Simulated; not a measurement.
# LiPd7: which magnetic order is lowest

Wanted: the moments of LiPd7 and the energy of each order that was tried.

Main program and level: unnamed code; PBEsol; plane-wave spin-polarised DFT, collinear, default PAW files, self-consistent single point.

## Step 1: Set-up

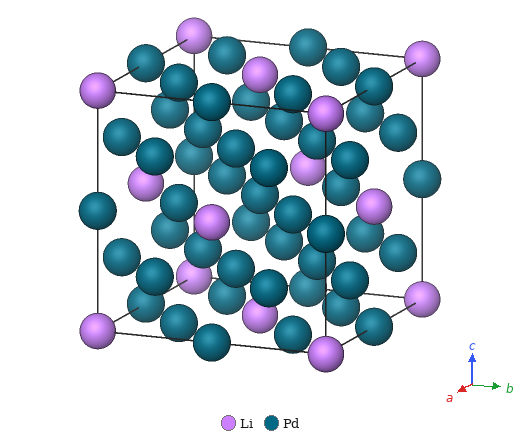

Start, viewed slightly off an axis; lithium purple, palladium blue. This picture shows the conventional cell, with its axes. Some periodic images of atoms are drawn too.

## Step 2: Order 1, typed as ferro +++++++

The first start has every moment pointing the same way.

input.yaml reads:

```yaml
crystal:
  lattice:
    - [0.0, 3.88571957, 3.88571957]
    - [3.88571957, 0.0, 3.88571957]
    - [3.88571957, 3.88571957, 0.0]
  atoms:
    - { symbol: Li, position: [0.0, 0.0, 0.0] }
    - { symbol: Pd, position: [0.5, 0.5, 0.5], spin: 0.6 }
    - { symbol: Pd, position: [0.0, 0.0, 0.5], spin: 0.6 }
    - { symbol: Pd, position: [0.5, 0.0, 0.5], spin: 0.6 }
    - { symbol: Pd, position: [0.0, 0.5, 0.5], spin: 0.6 }
    - { symbol: Pd, position: [0.5, 0.5, 0.0], spin: 0.6 }
    - { symbol: Pd, position: [0.0, 0.5, 0.0], spin: 0.6 }
    - { symbol: Pd, position: [0.5, 0.0, 0.0], spin: 0.6 }
magnetization:
  spin_polarized: true
kpoints:
  mp_grid: { grid: [8, 8, 8] }
hamiltonian:
  xc: pbesol
scf:
  occupations: { method: fermi_dirac, width: 0.15 }
checkpoint:
  write: ground.run
  compress: false
  write_wavefunctions: false
  write_every: 100000
```

Started as:

```sh
dft run input.yaml --threads 4 --pin off --max-ram 8192MiB --backend cpu --events-out ev --progress --plain --runs-dir out
```

Numbers of over 12 decimals in the logs are rounded to 6 here.

Log:

```text
band count auto-derived: 81 (N_el = 129.0; filled up to band 65; 80 by the electrons, moments and atoms)
Engine: dft, aarch64-unknown-linux-gnu
Pseudopotentials: kind: paw
Pseudopotential: Li, paw, valence charge 3, recommended cutoff 420 eV (normal), Li.paw
Pseudopotential: Pd, paw, valence charge 18, recommended cutoff 420 eV (normal), Pd.paw
Functional definition: PBEsol
  exchange = pbesol_x
  correlation = pbesol_c
Crystal: 8 atoms, lattice volume = 117.340 Å³
Basis set: ecut = 420 eV, 2277 PW (Γ)
Bands: 81, of which v1, the nominal top of the filled ones, is band 65 counted from 1 (64 counted from 0)
Symmetry: 48 space group operations
Space group: Fm-3m (ITA 225), of the structure as read, at distance tolerance 4.9e-5 Å
Magnetic group: BNS 225.116 (UNI 1618), of the structure as read, at distance tolerance 4.9e-5 Å
k-points: 29 of 512
Non-local potential: Li, projectors of the file, l = 0: 3, l = 1: 2, l = 2: 1
Non-local potential: Pd, projectors of the file, l = 0: 2, l = 1: 2, l = 2: 2, l = 3: 1
PAW form: soft (Blöchl's): semilocal exchange-correlation on the pseudo side does not see the compensation charge
PAW frozen core: Pd, regenerated for the run's functional, and the local potential with it (the file was generated under x = pbe(κ = 0.804, μ = 0.219515), c = pbe(β = 0.066725))
PAW one-centre angular grid: Li, 110 points (default); XC on 64 Gauss nodes
PAW one-centre angular grid: Pd, 590 points (default); XC on 64 Gauss nodes
Initial density: superposition of atomic densities (chi_scale 0.1, normalization cell, long waves kept (reshape's long-wave potential 0.00 eV rms))
Starting moments: Σ|m| = 4.2 μB on 7 of 8 sites
Initial wavefunctions: pseudopotential atomic-orbital guess
Functional: x = pbesol(κ = 0.804, μ = 0.123457), c = pbesol(β = 0.046)
SCF iter   1: F=—  HF=-48563.801571 eV  |F-HF|=—  |Δ(HF+E_count)|=         —  Δρ=1.16e-1 (↑1.16e-1 ↓8.16e-2)  dr2=5.48e1  dr2_m=5.65e-1  M=1.820 μB ∫|m|=1.936 μB  β_m=0.30  ethr=3.10e-3  ⟨swp⟩=5.1  Hψ=16798  notcnv=0  defer=107
preconditioner: auto → Kerker (q_TF=auto, 2.772 Å⁻¹)  [metal: Δε(μ)=0.008 eV  Ē_g=8.651 eV  σ=0.150 eV  W_gap=0.01  n_scr=50 (ndim 8)  ℏωp=28.9 eV  f_vac=0.000  D(μ)=8.95/eV (n_scr^D=112)]
spin=Collinear: Kerker preconditioning applied to the charge; magnetization (m = ρ↑ − ρ↓) channel mixes plain (no charge-response kernel on spin).
SCF iter   2: F=—  HF=-48554.992116 eV  |F-HF|=—  |Δ(HF+E_count)|=    8.81e0  Δρ=6.54e-2 (↑6.54e-2 ↓4.18e-2)  dr2=1.63e1  dr2_m=3.20e-1  M=1.654 μB ∫|m|=1.791 μB  β_m=0.30  ethr=3.10e-3  ⟨swp⟩=2.3  Hψ=9500  notcnv=0  defer=277
spin-set hold released at iteration 2 (site moments show no strong build): the magnetisation degrees of freedom join the quasi-Newton model from the next iteration; the mixer history was kept
SCF iter   3: F=—  HF=-48551.368273 eV  |F-HF|=—  |Δ(HF+E_count)|=    3.62e0  Δρ=2.39e-2 (↑1.99e-2 ↓2.39e-2)  dr2=1.31e0  dr2_m=2.05e-1  M=1.450 μB ∫|m|=1.593 μB  β_m=0.30  ethr=3.10e-3  ⟨swp⟩=2.5  Hψ=8337  notcnv=0  defer=290
SCF iter   4: F=—  HF=-48551.252413 eV  |F-HF|=—  |Δ(HF+E_count)|=   1.16e-1  Δρ=1.92e-2 (↑1.38e-2 ↓1.92e-2)  dr2=6.70e-1  dr2_m=1.37e-1  M=1.243 μB ∫|m|=1.382 μB  β_m=0.64  ethr=1.01e-3  ⟨swp⟩=1.0  Hψ=5435  notcnv=0  defer=291
SCF iter   5: F=—  HF=-48551.142230 eV  |F-HF|=—  |Δ(HF+E_count)|=   1.10e-1  Δρ=5.20e-3 (↑4.91e-3 ↓5.20e-3)  dr2=7.37e-2  dr2_m=1.85e-2  M=0.575 μB ∫|m|=0.672 μB  β_m=0.82  ethr=5.19e-4  ⟨swp⟩=2.3  Hψ=8236  notcnv=0  defer=291
SCF iter   6: F=—  HF=-48551.135166 eV  |F-HF|=—  |Δ(HF+E_count)|=   7.06e-3  Δρ=2.04e-3 (↑1.32e-3 ↓2.04e-3)  dr2=7.79e-3  dr2_m=2.15e-3  M=0.205 μB ∫|m|=0.249 μB  β_m=0.91  ethr=5.71e-5  ⟨swp⟩=2.0  Hψ=5784  notcnv=0  defer=291
SCF iter   7: F=—  HF=-48551.134595 eV  |F-HF|=—  |Δ(HF+E_count)|=   5.71e-4  Δρ=5.25e-4 (↑5.25e-4 ↓4.46e-4)  dr2=9.73e-4  dr2_m=4.60e-5  M=0.030 μB ∫|m|=0.039 μB  β_m=0.95  ethr=6.04e-6  ⟨swp⟩=2.1  Hψ=6567  notcnv=0  defer=291
SCF iter   8: F=—  HF=-48551.134594 eV  |F-HF|=—  |Δ(HF+E_count)|=   1.07e-6  Δρ=1.28e-4 (↑9.80e-5 ↓1.28e-4)  dr2=4.51e-5  dr2_m=3.64e-6  M=0.007 μB ∫|m|=0.009 μB  β_m=0.98  ethr=7.54e-7  ⟨swp⟩=1.8  Hψ=6291  notcnv=0  defer=291
SCF iter   9: F=—  HF=-48551.134597 eV  |F-HF|=—  |Δ(HF+E_count)|=   3.81e-6  Δρ=2.69e-5 (↑2.55e-5 ↓2.69e-5)  dr2=3.01e-6  dr2_m=4.31e-8  M=0.001 μB ∫|m|=0.001 μB  β_m=0.99  ethr=3.50e-8  ⟨swp⟩=2.3  Hψ=7014  notcnv=0  defer=310
SCF iter  10: F=—  HF=-48551.134597 eV  |F-HF|=—  |Δ(HF+E_count)|=   4.68e-7  Δρ=8.72e-6 (↑8.72e-6 ↓5.97e-6)  dr2=1.85e-7  dr2_m=2.65e-8  M=0.001 μB ∫|m|=0.001 μB  β_m=0.99  ethr=2.33e-9  ⟨swp⟩=1.8  Hψ=5212  notcnv=0  defer=310
SCF iter  11: F=—  HF=-48551.134597 eV  |F-HF|=—  |Δ(HF+E_count)|=   2.34e-8  Δρ=3.71e-6 (↑2.04e-6 ↓3.71e-6)  dr2=1.88e-8  dr2_m=7.32e-9  M=0.000 μB ∫|m|=0.000 μB  β_m=1.00  ethr=7.75e-11  ⟨swp⟩=2.0  Hψ=8708  notcnv=0
SCF iter  12: F=—  HF=-48551.134597 eV  |F-HF|=—  |Δ(HF+E_count)|=  7.86e-10  Δρ=1.32e-6 (↑1.32e-6 ↓1.14e-6)  dr2=6.29e-9  dr2_m=7.13e-10  M=0.000 μB ∫|m|=0.000 μB  β_m=1.00  ethr=1.46e-11  ⟨swp⟩=2.0  Hψ=8639  notcnv=0
SCF iter  13: F=-48551.134597 eV  HF=-48551.134597 eV  |F-HF|=6.34e-9  |Δ(HF+E_count)|=  1.16e-10  Δρ=1.13e-6 (↑9.52e-7 ↓1.13e-6)  dr2=6.87e-9  dr2_m=1.02e-10  M=0.000 μB ∫|m|=0.000 μB  ethr=4.88e-12  ⟨swp⟩=2.0  Hψ=8732  notcnv=0
SCF 1 converged in 13 iterations: F = -48551.134597 eV  dr2 = 6.87e-9
  greatest PAW one-centre occupation: 1.000 electrons in one spin orbital (limit 2), on the Li atom at site 0 (counted from 0), in its partial waves of l = 0
WARN: the starting moments were not kept: the SCF closed with an absolute magnetisation of 5.1e-5 μB, where they sum to 4.2 μB in size (7 sites). That is at most 0.1 of that sum. Measured as dr2_m measures the in/out step, that magnetisation stands 2.7e-10 eV from none, at or under the dr2_threshold of 1.0e-7 eV: it is no larger than a step whose dr2_m would equal this threshold. The system may hold no moment; this S [...]
SCF converged after 13 iterations
Magnetization: 0.0000 μB (64.5000 up, 64.5000 down)
Absolute magnetization: 0.0001 μB (∫|ρ↑−ρ↓|, with the PAW one-centre terms)
Spin contamination: 0.0000 ħ² per cell (⟨S²⟩ above its minimum at these occupations)
Per-site moments (μB) at R_I (Å): [(-5.250259461853669e-7, 1.133393), (6.2489835195664175e-6, 1.133393), (6.7479574510947215e-6, 1.133393), (6.74795745103939e-6, 1.133393), (6.74795745108995e-6, 1.133393), (6.747957451308715e-6, 1.133393), (6.747957451039757e-6, 1.133393), (6.747957450975092e-6, 1.133393)]
Free energy (F): -48551.134597 eV
Harris-Foulkes:  -48551.134597 eV  (|F-HF|=6.34e-9)
Internal energy: -48550.432092 eV  (E = F + TS)
E sigma→0 (E₀):  -48550.783344 eV
Entropy (-TS):   -0.702505 eV (-87.813 meV/atom)
Fermi energy:    17.441683 eV
--- Per-component energies (eV) ---
  E_band       = -1290.368950
  E_kinetic    = 3615.924328
  E_local      = -13971.695183  (includes V_loc(G=0)·N_el)
  E_nonlocal   = 1500.927931
  E_hartree    = 5687.468268
  E_xc         = -1183.786826
  E_vxc        = -1491.139561  (∫ρ·V_xc dr)
  E_paw        = -25813.401702  (= ΣΔE_a)
  E_vpaw       = -2319.321849  (= ΣTr[D̂ρ^β])
  E_aug_tail   = 0.001567  (compensation charges beyond the density's cutoff)
  E_ewald      = -18387.988144
  E_core_change = 2.117669  (= ΣΔE_core)
  E_smearing   = -0.702505  (= −TS)
  E_closure    = -0.000000  (closes the sum)
  Σ components = -48551.134597   (vs F -48551.134597, Δ=0.00e0)
```

Run time: 12 s. Hardware: 4 threads of Arm Neoverse V1, shared host; peak memory 0.72 GiB; 46 s of CPU time.

The site moment vanishes on all atoms.

The run ends non-magnetic by the rule used here (no moment over 0.15 μB; the largest is 0.000).

## Step 3: Order 2, typed as ferri ++−−+−−

Now an order with opposed moments, at the same cutoff and smearing.

input.yaml, the sections that differ from step 2:

```yaml
crystal:
  lattice:
    - [0.0, 3.88571957, 3.88571957]
    - [3.88571957, 0.0, 3.88571957]
    - [3.88571957, 3.88571957, 0.0]
  atoms:
    - { symbol: Li, position: [0.0, 0.0, 0.0] }
    - { symbol: Pd, position: [0.5, 0.5, 0.5], spin: 0.6 }
    - { symbol: Pd, position: [0.0, 0.0, 0.5], spin: 0.6 }
    - { symbol: Pd, position: [0.5, 0.0, 0.5], spin: -0.6 }
    - { symbol: Pd, position: [0.0, 0.5, 0.5], spin: -0.6 }
    - { symbol: Pd, position: [0.5, 0.5, 0.0], spin: 0.6 }
    - { symbol: Pd, position: [0.0, 0.5, 0.0], spin: -0.6 }
    - { symbol: Pd, position: [0.5, 0.0, 0.0], spin: -0.6 }
# magnetization, kpoints, hamiltonian, scf, checkpoint: as in step 2
```

Log:

```text
[...]
Crystal: 8 atoms, lattice volume = 117.340 Å³
Basis set: ecut = 420 eV, 2277 PW (Γ)
Bands: 81, of which v1, the nominal top of the filled ones, is band 65 counted from 1 (64 counted from 0)
Symmetry: 16 space group operations
[...]
k-points: 59 of 512
[...]
Starting moments: Σ|m| = 4.2 μB on 7 of 8 sites
[...]
SCF iter   1: F=—  HF=-48563.731751 eV  |F-HF|=—  |Δ(HF+E_count)|=         —  Δρ=1.04e-1 (↑1.01e-1 ↓1.04e-1)  dr2=5.50e1  dr2_m=9.85e-1  M=-0.169 μB ∫|m|=1.128 μB  β_m=0.30  ethr=3.10e-3  ⟨swp⟩=5.1  Hψ=34427  notcnv=0  defer=339
[...]
SCF iter   7: F=—  HF=-48551.119788 eV  |F-HF|=—  |Δ(HF+E_count)|=   5.18e-3  Δρ=6.84e-3 (↑6.84e-3 ↓6.81e-3)  dr2=1.96e-3  dr2_m=4.87e-2  M=-0.115 μB ∫|m|=0.266 μB  β_m=0.30  ethr=3.75e-5  ⟨swp⟩=2.0  Hψ=13468  notcnv=0  defer=606
[...]
spin-set hold released at iteration 7 (site moments contracting): the magnetisation degrees of freedom join the quasi-Newton model from the next iteration; the mixer history was flushed
SCF iter   8: F=—  HF=-48551.125051 eV  |F-HF|=—  |Δ(HF+E_count)|=   5.26e-3  Δρ=5.36e-3 (↑5.30e-3 ↓5.36e-3)  dr2=1.32e-3  dr2_m=2.97e-2  M=-0.101 μB ∫|m|=0.212 μB  β_m=0.65  ethr=1.52e-6  ⟨swp⟩=2.4  Hψ=15206  notcnv=0  defer=606
[...]
SCF iter  17: F=-48551.134597 eV  HF=-48551.134597 eV  |F-HF|=0.00e0  |Δ(HF+E_count)|=  2.18e-10  Δρ=1.49e-7 (↑1.49e-7 ↓9.43e-8)  dr2=4.97e-11  dr2_m=5.86e-12  M=-0.000 μB ∫|m|=0.000 μB  ethr=1.54e-12  ⟨swp⟩=2.1  Hψ=17404  notcnv=0
SCF 1 converged in 17 iterations: F = -48551.134597 eV  dr2 = 4.97e-11
[...]
SCF converged after 17 iterations
Magnetization: -0.0000 μB (64.5000 up, 64.5000 down)
Absolute magnetization: 0.0000 μB (∫|ρ↑−ρ↓|, with the PAW one-centre terms)
[...]
Per-site moments (μB) at R_I (Å): [(1.0434425398337119e-7, 1.133393), (-1.3093028782375614e-6, 1.133393), (-1.1826305262357675e-6, 1.133393), (-1.3828627180716416e-6, 1.133393), (-1.3828627178644065e-6, 1.133393), (-1.1826305257560203e-6, 1.133393), (-1.3828627178987467e-6, 1.133393), (-1.3828627178127858e-6, 1.133393)]
Free energy (F): -48551.134597 eV
[...]
Internal energy: -48550.432093 eV  (E = F + TS)
E sigma→0 (E₀):  -48550.783345 eV
Entropy (-TS):   -0.702504 eV (-87.813 meV/atom)
Fermi energy:    17.441690 eV
[...]
```

It took 29 s on 4 threads; peak memory 1 GiB.

The site moment vanishes on all atoms.

The run ends non-magnetic by the rule used here (no moment over 0.15 μB; the largest is 0.000).

## Step 4: Results

* lowest state found: non-magnetic
* starts that kept a moment: 0 of 2

None of the 2 starts keeps a moment, so these runs find no magnetism at this level; orders in larger cells may still exist. The runs' energies spread over under 0.001 meV an atom.

To bear in mind: Only free energies at a smearing of 0.15 eV are compared; with states at the Fermi level the differences shift at zero width. Only 1 distinct collinear end states were compared; further patterns, canted and longer-period orders are not in the ranking. The cell is a computed entry of a database, at its computed volume; whether it is the phase that this substance takes at low temperature was not checked, so the results belong to this structure alone.

[Logs and program files are shortened in this print: banners, set-up blocks, solver, clock and traceback lines can be left out without a mark of their own.]

[Logs are printed without paths, hosts, clocks, repeated set-up lines and the standing remarks that a program may print on its own settings, such as how far it seeks lower states.]

[Hosts, paths, dates, database ids (printed as entryN), source tags and the programs' standing remarks are cut or masked in the printed files.]

[Where a cell is said to come from a database of computed structures, the database is the Materials Project.]
